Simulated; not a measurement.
AlNi: geometry relaxation (part 1 of 2)

System: AlNi (Cmmm, 2 atoms in the cell).
Method: DFT r2SCAN, scalar-relativistic, plane waves, PAW, no spin polarisation.

The structure derives from a Materials Project entry. It belongs to a series of runs on one base structure; here: relaxed ecut: 500 eV. Figures and captions count atoms from 1; the log counts them from 0 in places.

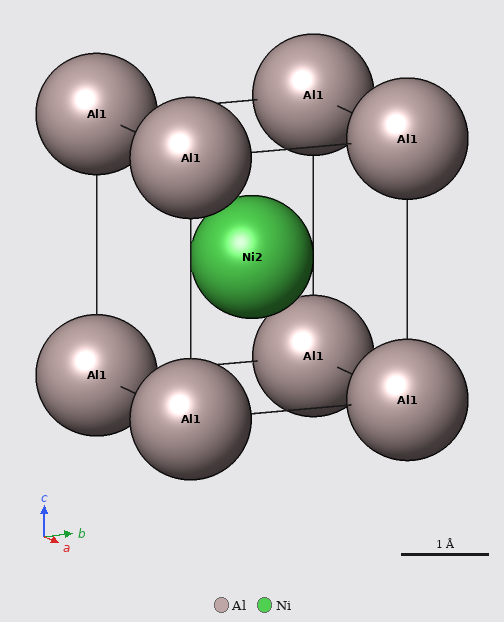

*The input geometry (spheres-only view of the cell of the calculation, seen slightly off an axis; atoms are numbered from 1 in the order of the input). An atom can appear more than once, as a periodic image.*

The input
```yaml
crystal:
  lattice:
    - [1.938694, -1.95319015, 0.0]
    - [1.938694, 1.95319015, 0.0]
    - [0.0, 0.0, 3.0994300413]
  atoms:
    - { symbol: Al, position: [0.0, 0.0, 0.0] }
    - { symbol: Ni, position: [0.5, 0.5, 0.5] }
basis:
  ecutwfc: 500
kpoints:
  mp_grid: { grid: [16, 16, 14] }
hamiltonian:
  xc: r2scan
scf:
  occupations: { method: gaussian, width: 0.1 }
output:
  forces: true
  stress: true
  eigenvalues: true
relax:
  adjacent_minimum: "off"
  f_tol: 0.01
  max_steps: 60
  cell: { stress_tol: 0.05 }
```

Machine: 1 thread of Intel Xeon @ 2.50GHz (Skylake/Cascade Lake), 189 GiB of memory available, shared host.

Command:
```bash
dft run input.yaml --threads 1 --pin off --max-ram 2560MiB --backend cpu --events-out ev --progress --plain --runs-dir out
```

The program's output
```
Engine: dft, x86_64-unknown-linux-gnu
Pseudopotentials: kind: paw
Pseudopotential: Al, paw, valence charge 3, recommended cutoff 500 eV (meta_gga), Al.paw
Pseudopotential: Ni, paw, valence charge 18, recommended cutoff 500 eV (meta_gga), Ni.paw
Functional definition: r2SCAN
  parameter k0 = 0.174
  parameter k1 = 0.065
  parameter a1 = 4.9479
  exchange = r2scan_x(k0 = k0, k1 = k1, a1 = a1)
  correlation = r2scan_c
Crystal: 2 atoms, lattice volume = 23.473 Å³
Basis set: ecut = 500 eV, 587 PW (Γ), exchange–correlation on 96×96×96 points (64 copies of the dense FFT grid, shifted against one another)
Bands: 15, of which v1, the nominal top of the filled ones, is band 11 counted from 1 (10 counted from 0)
Symmetry: 8 space group operations
Space group: Cmmm (ITA 65), of the structure as read, at distance tolerance 2.9e-5 Å
k-points: 584 of 3584
Non-local potential: Al, projectors of the file, l = 0: 2, l = 1: 2, l = 2: 1
Non-local potential: Ni, projectors of the file, l = 0: 3, l = 1: 2, l = 2: 3, l = 3: 1
PAW form: soft (Blöchl's): semilocal exchange-correlation on the pseudo side does not see the compensation charge
PAW frozen core: Al, regenerated for the run's functional (the file was generated under x = pbe(κ = 0.804, μ = 0.2195149727645171), c = pbe(β = 0.06672455060314922))
PAW frozen core: Ni, regenerated for the run's functional (the file was generated under x = pbe(κ = 0.804, μ = 0.2195149727645171), c = pbe(β = 0.06672455060314922))
PAW one-centre angular grid: Al, 302 points (default); XC on 160 Gauss nodes
PAW one-centre angular grid: Ni, 590 points (default); XC on 160 Gauss nodes
Initial density: superposition of atomic densities (neutral atoms: chi_scale 0, normalization atom), corrected by the library's trained network
Initial wavefunctions: pseudopotential atomic-orbital guess
Functional: x = r2scan, c = r2scan; τ floored in thin density (d = 2e-4 eV/Å³)
SCF iter   1: F=—  HF=-6386.956875 eV  |F-HF|=—  |Δ(HF+E_count)|=         —  Δρ=2.61e-2  dr2=1.24e-1  dr2_τ=5.86e-2  ethr=1.77e-3  ⟨swp⟩=4.9  Hψ=40418  notcnv=0
preconditioner: auto → none  [metal: Δε(μ)=0.003 eV  Ē_g=10.468 eV  σ=0.100 eV  W_gap=0.02  n_scr=6 (ndim 8)  ℏωp=27.6 eV  f_vac=0.000  D(μ)=0.93/eV (n_scr^D=6)  sad-step TF]
SCF iter   2: F=—  HF=-6387.020068 eV  |F-HF|=—  |Δ(HF+E_count)|=   6.32e-2  Δρ=1.92e-2  dr2=4.30e-2  dr2_τ=7.49e-4  ethr=5.92e-4  ⟨swp⟩=3.3  Hψ=21798  notcnv=0  defer=205
SCF iter   3: F=—  HF=-6387.010002 eV  |F-HF|=—  |Δ(HF+E_count)|=   1.01e-2  Δρ=5.39e-3  dr2=5.47e-3  dr2_τ=2.13e-5  ethr=2.05e-4  ⟨swp⟩=2.1  Hψ=14241  notcnv=0  defer=205
SCF iter   4: F=—  HF=-6387.009116 eV  |F-HF|=—  |Δ(HF+E_count)|=   8.86e-4  Δρ=1.10e-3  dr2=1.19e-4  dr2_τ=4.28e-6  ethr=2.61e-5  ⟨swp⟩=1.2  Hψ=9128  notcnv=0  defer=205
SCF iter   5: F=—  HF=-6387.009168 eV  |F-HF|=—  |Δ(HF+E_count)|=   5.14e-5  Δρ=1.16e-3  dr2=2.02e-4  dr2_τ=9.47e-7  ethr=5.68e-7  ⟨swp⟩=2.1  Hψ=13450  notcnv=0  defer=205
SCF iter   6: F=—  HF=-6387.009157 eV  |F-HF|=—  |Δ(HF+E_count)|=   1.00e-5  Δρ=1.78e-4  dr2=3.50e-6  dr2_τ=5.62e-8  ethr=5.68e-7  ⟨swp⟩=2.1  Hψ=11261  notcnv=0  defer=205
SCF iter   7: F=—  HF=-6387.009148 eV  |F-HF|=—  |Δ(HF+E_count)|=   9.70e-6  Δρ=8.30e-5  dr2=8.17e-7  dr2_τ=1.42e-8  ethr=1.66e-8  ⟨swp⟩=1.6  Hψ=9674  notcnv=0  defer=205
SCF iter   8: F=-6387.009148 eV  HF=-6387.009148 eV  |F-HF|=1.55e-8  |Δ(HF+E_count)|=   2.39e-8  Δρ=1.69e-5  dr2=3.29e-8  dr2_τ=7.63e-10  ethr=4.76e-10  ⟨swp⟩=5.4  Hψ=37611  notcnv=0
the search or the solves at the SCF's close seem to have found levels that the self-consistency loop had missed (the run counts 4). By its estimate they hold under 1e-12 electrons; where the run keeps them, the occupations were computed again with them
SCF 1 converged in 8 iterations: F = -6387.009148 eV  dr2 = 3.29e-8
  greatest PAW one-centre occupation: 1.001 electrons in one spin orbital (limit 2), on the Ni atom at site 1 (counted from 0), in its partial waves of l = 1
relax step   1: F+E_penalty+E_count = -6387.00914781 eV  Δ(F+E_penalty+E_count) = +0.000e0 eV  max|allowed force component| = 5.784e-29 eV/Å  Δτ_max = 0.0000 Å  P = +0.562 GPa  Ω = 23.473 Å³  (8 SCF iters, dr2 threshold 1.00e-7 eV, accepted)
Crystal: 2 atoms, lattice volume = 23.525 Å³
Initial density: handed on by an earlier stage of this run
Initial wavefunctions: those handed on with the density
iter 1 solved again at ethr=4.71e-6 eV; its pass at ethr=3.10e-3 eV (dr2=9.90e-4 eV) is discarded
SCF iter   1: F=—  HF=-6387.019356 eV  |F-HF|=—  |Δ(HF+E_count)|=         —  Δρ=3.07e-3  dr2=1.04e-3  dr2_τ=6.57e-3  ethr=4.71e-6  ⟨swp⟩=2.3  Hψ=62169  notcnv=0
preconditioner: auto → none  [metal: Δε(μ)=0.011 eV  Ē_g=10.332 eV  σ=0.100 eV  W_gap=0.06  n_scr=6 (ndim 8)  ℏωp=27.6 eV  f_vac=0.000  D(μ)=0.98/eV (n_scr^D=6)]
SCF iter   2: F=—  HF=-6387.029820 eV  |F-HF|=—  |Δ(HF+E_count)|=   1.05e-2  Δρ=5.75e-3  dr2=4.95e-3  dr2_τ=2.24e-5  ethr=4.71e-6  ⟨swp⟩=2.0  Hψ=17306  notcnv=0  recentre
SCF iter   3: F=—  HF=-6387.029140 eV  |F-HF|=—  |Δ(HF+E_count)|=   6.81e-4  Δρ=1.97e-3  dr2=3.75e-4  dr2_τ=1.23e-5  ethr=4.71e-6  ⟨swp⟩=2.9  Hψ=15023  notcnv=0
SCF iter   4: F=—  HF=-6387.029170 eV  |F-HF|=—  |Δ(HF+E_count)|=   3.09e-5  Δρ=9.63e-4  dr2=4.25e-5  dr2_τ=6.54e-6  ethr=1.79e-6  ⟨swp⟩=1.0  Hψ=8799  notcnv=0
SCF iter   5: F=—  HF=-6387.029215 eV  |F-HF|=—  |Δ(HF+E_count)|=   4.47e-5  Δρ=2.60e-4  dr2=1.80e-5  dr2_τ=2.42e-7  ethr=2.02e-7  ⟨swp⟩=2.1  Hψ=12986  notcnv=0
SCF iter   6: F=—  HF=-6387.029212 eV  |F-HF|=—  |Δ(HF+E_count)|=   3.16e-6  Δρ=1.32e-4  dr2=3.20e-6  dr2_τ=4.22e-8  ethr=8.58e-8  ⟨swp⟩=2.0  Hψ=11390  notcnv=0
SCF iter   7: F=—  HF=-6387.029212 eV  |F-HF|=—  |Δ(HF+E_count)|=   4.32e-8  Δρ=7.64e-5  dr2=1.11e-6  dr2_τ=1.44e-8  ethr=1.53e-8  ⟨swp⟩=1.1  Hψ=8927  notcnv=0
SCF iter   8: F=—  HF=-6387.029212 eV  |F-HF|=—  |Δ(HF+E_count)|=   6.70e-8  Δρ=3.91e-5  dr2=2.87e-7  dr2_τ=3.96e-9  ethr=5.28e-9  ⟨swp⟩=1.2  Hψ=9300  notcnv=0
SCF iter   9: F=-6387.029212 eV  HF=-6387.029212 eV  |F-HF|=1.76e-10  |Δ(HF+E_count)|=   2.79e-8  Δρ=1.07e-5  dr2=2.09e-8  dr2_τ=3.09e-10  ethr=9.52e-10  ⟨swp⟩=5.7  Hψ=38398  notcnv=0
SCF 2 converged in 9 iterations: F = -6387.029212 eV  dr2 = 2.09e-8
relax step   2: F+E_penalty+E_count = -6387.02921211 eV  Δ(F+E_penalty+E_count) = -2.006e-2 eV  max|allowed force component| = 0.000e0 eV/Å  Δτ_max = 0.0000 Å  P = -0.052 GPa  Ω = 23.525 Å³  energy of the carried Pulay correction = -2.819e-5 eV  (9 SCF iters, dr2 threshold 2.00e-7 eV, accepted)
Crystal: 2 atoms, lattice volume = 23.407 Å³
Basis set: ecut = 500 eV, 611 PW (Γ), exchange–correlation on 96×96×96 points (64 copies of the dense FFT grid, shifted against one another)
iter 1 solved again at ethr=9.92e-6 eV; its pass at ethr=3.10e-3 eV (dr2=2.08e-3 eV) is discarded
SCF iter   1: F=—  HF=-6387.007040 eV  |F-HF|=—  |Δ(HF+E_count)|=         —  Δρ=5.65e-3  dr2=2.13e-3  dr2_τ=3.32e-2  ethr=9.92e-6  ⟨swp⟩=2.9  Hψ=76195  notcnv=0
preconditioner: auto → none  [metal: Δε(μ)=0.006 eV  Ē_g=10.369 eV  σ=0.100 eV  W_gap=0.04  n_scr=6 (ndim 8)  ℏωp=27.7 eV  f_vac=0.000  D(μ)=0.74/eV (n_scr^D=6)]
SCF iter   2: F=—  HF=-6387.055525 eV  |F-HF|=—  |Δ(HF+E_count)|=   4.85e-2  Δρ=6.72e-3  dr2=5.89e-3  dr2_τ=6.00e-5  ethr=9.92e-6  ⟨swp⟩=3.0  Hψ=24769  notcnv=0
SCF iter   3: F=—  HF=-6387.055303 eV  |F-HF|=—  |Δ(HF+E_count)|=   2.22e-4  Δρ=5.06e-3  dr2=3.30e-3  dr2_τ=3.73e-5  ethr=9.92e-6  ⟨swp⟩=3.5  Hψ=20318  notcnv=0
SCF iter   4: F=—  HF=-6387.055158 eV  |F-HF|=—  |Δ(HF+E_count)|=   1.45e-4  Δρ=1.79e-3  dr2=3.21e-4  dr2_τ=1.47e-5  ethr=9.92e-6  ⟨swp⟩=1.7  Hψ=11055  notcnv=0
SCF iter   5: F=—  HF=-6387.055199 eV  |F-HF|=—  |Δ(HF+E_count)|=   4.02e-5  Δρ=4.83e-4  dr2=2.94e-5  dr2_τ=1.03e-6  ethr=1.53e-6  ⟨swp⟩=2.2  Hψ=12790  notcnv=0
SCF iter   6: F=—  HF=-6387.055195 eV  |F-HF|=—  |Δ(HF+E_count)|=   3.32e-6  Δρ=1.13e-4  dr2=1.84e-6  dr2_τ=2.87e-8  ethr=1.40e-7  ⟨swp⟩=2.3  Hψ=13435  notcnv=0
SCF iter   7: F=-6387.055195 eV  HF=-6387.055195 eV  |F-HF|=8.15e-9  |Δ(HF+E_count)|=   1.20e-7  Δρ=3.23e-5  dr2=1.93e-7  dr2_τ=3.37e-9  ethr=9.52e-10  ⟨swp⟩=6.6  Hψ=58452  notcnv=0
SCF 3 converged in 7 iterations: F = -6387.055195 eV  dr2 = 1.93e-7
relax step   3: F+E_penalty+E_count = -6387.05519514 eV  Δ(F+E_penalty+E_count) = -2.598e-2 eV  max|allowed force component| = 1.282e-29 eV/Å  Δτ_max = 0.0000 Å  P = +0.503 GPa  Ω = 23.407 Å³  energy of the carried Pulay correction = +4.290e-5 eV  (7 SCF iters, dr2 threshold 2.00e-7 eV, accepted)
Crystal: 2 atoms, lattice volume = 23.446 Å³
Basis set: ecut = 500 eV, 619 PW (Γ), exchange–correlation on 96×96×96 points (64 copies of the dense FFT grid, shifted against one another)
iter 1 solved again at ethr=3.90e-7 eV; its pass at ethr=3.10e-3 eV (dr2=8.19e-5 eV) is discarded
SCF iter   1: F=—  HF=-6387.054172 eV  |F-HF|=—  |Δ(HF+E_count)|=         —  Δρ=9.41e-4  dr2=6.10e-5  dr2_τ=9.67e-4  ethr=3.90e-7  ⟨swp⟩=3.5  Hψ=73555  notcnv=0
preconditioner: auto → none  [metal: Δε(μ)=0.017 eV  Ē_g=10.340 eV  σ=0.100 eV  W_gap=0.10  n_scr=6 (ndim 8)  ℏωp=27.6 eV  f_vac=0.000  D(μ)=0.73/eV (n_scr^D=6)]
SCF iter   2: F=—  HF=-6387.055512 eV  |F-HF|=—  |Δ(HF+E_count)|=   1.34e-3  Δρ=7.66e-4  dr2=5.89e-5  dr2_τ=1.39e-6  ethr=2.91e-7  ⟨swp⟩=3.0  Hψ=20506  notcnv=0
SCF iter   3: F=—  HF=-6387.055541 eV  |F-HF|=—  |Δ(HF+E_count)|=   2.82e-5  Δρ=1.16e-3  dr2=2.02e-4  dr2_τ=1.01e-6  ethr=2.81e-7  ⟨swp⟩=3.6  Hψ=18791  notcnv=0  recentre
SCF iter   4: F=—  HF=-6387.055516 eV  |F-HF|=—  |Δ(HF+E_count)|=   2.43e-5  Δρ=2.62e-4  dr2=6.38e-6  dr2_τ=3.19e-7  ethr=2.81e-7  ⟨swp⟩=3.0  Hψ=17774  notcnv=0
SCF iter   5: F=-6387.055517 eV  HF=-6387.055517 eV  |F-HF|=1.71e-8  |Δ(HF+E_count)|=   1.13e-6  Δρ=2.73e-5  dr2=1.03e-7  dr2_τ=1.37e-9  ethr=9.52e-10  ⟨swp⟩=7.3  Hψ=62904  notcnv=0
SCF 4 converged in 5 iterations: F = -6387.055517 eV  dr2 = 1.03e-7
relax step   4: F+E_penalty+E_count = -6387.05551733 eV  Δ(F+E_penalty+E_count) = -3.222e-4 eV  max|allowed force component| = 1.282e-29 eV/Å  Δτ_max = 0.0000 Å  P = +0.193 GPa  Ω = 23.446 Å³  energy of the carried Pulay correction = +2.126e-5 eV  (5 SCF iters, dr2 threshold 2.00e-7 eV, accepted)
Crystal: 2 atoms, lattice volume = 23.475 Å³
iter 1 solved again at ethr=7.79e-8 eV; its pass at ethr=3.10e-3 eV (dr2=1.64e-5 eV) is discarded
SCF iter   1: F=—  HF=-6387.055440 eV  |F-HF|=—  |Δ(HF+E_count)|=         —  Δρ=3.66e-4  dr2=1.12e-5  dr2_τ=1.15e-4  ethr=7.79e-8  ⟨swp⟩=3.7  Hψ=64984  notcnv=0
preconditioner: auto → none  [metal: Δε(μ)=0.019 eV  Ē_g=10.335 eV  σ=0.100 eV  W_gap=0.11  n_scr=6 (ndim 8)  ℏωp=27.6 eV  f_vac=0.000  D(μ)=0.72/eV (n_scr^D=6)]
SCF iter   2: F=—  HF=-6387.055601 eV  |F-HF|=—  |Δ(HF+E_count)|=   1.62e-4  Δρ=4.74e-4  dr2=3.09e-5  dr2_τ=2.08e-7  ethr=5.32e-8  ⟨swp⟩=3.1  Hψ=20233  notcnv=0  recentre
SCF iter   3: F=—  HF=-6387.055598 eV  |F-HF|=—  |Δ(HF+E_count)|=   3.59e-6  Δρ=2.82e-4  dr2=8.10e-6  dr2_τ=2.18e-7  ethr=5.32e-8  ⟨swp⟩=3.2  Hψ=18233  notcnv=0
SCF iter   4: F=—  HF=-6387.055598 eV  |F-HF|=—  |Δ(HF+E_count)|=   2.06e-7  Δρ=7.65e-5  dr2=2.56e-7  dr2_τ=6.28e-8  ethr=3.86e-8  ⟨swp⟩=1.5  Hψ=9818  notcnv=0
SCF iter   5: F=-6387.055598 eV  HF=-6387.055598 eV  |F-HF|=1.51e-8  |Δ(HF+E_count)|=   2.65e-7  Δρ=1.51e-5  dr2=3.30e-8  dr2_τ=3.61e-10  ethr=9.52e-10  ⟨swp⟩=7.6  Hψ=50749  notcnv=0
SCF 5 converged in 5 iterations: F = -6387.055598 eV  dr2 = 3.30e-8
relax step   5: F+E_penalty+E_count = -6387.05559806 eV  Δ(F+E_penalty+E_count) = -8.073e-5 eV  max|allowed force component| = 2.603e-29 eV/Å  Δτ_max = 0.0000 Å  P = -0.021 GPa  Ω = 23.475 Å³  energy of the carried Pulay correction = +4.510e-6 eV  (5 SCF iters, dr2 threshold 2.00e-7 eV, accepted)
Initial wavefunctions: pseudopotential atomic-orbital guess (no wavefunctions were taken with the density)
iter 1 solved again at ethr=1.00e-8 eV; its pass at ethr=3.10e-3 eV (dr2=2.11e-6 eV) is discarded
```

Cost: the r2SCAN cell relaxation behind this (2 atoms in its input) took 6.4 min on one thread of Intel Xeon at 2.5 GHz (Skylake/Cascade Lake). The machine was shared, and the program was a development build.
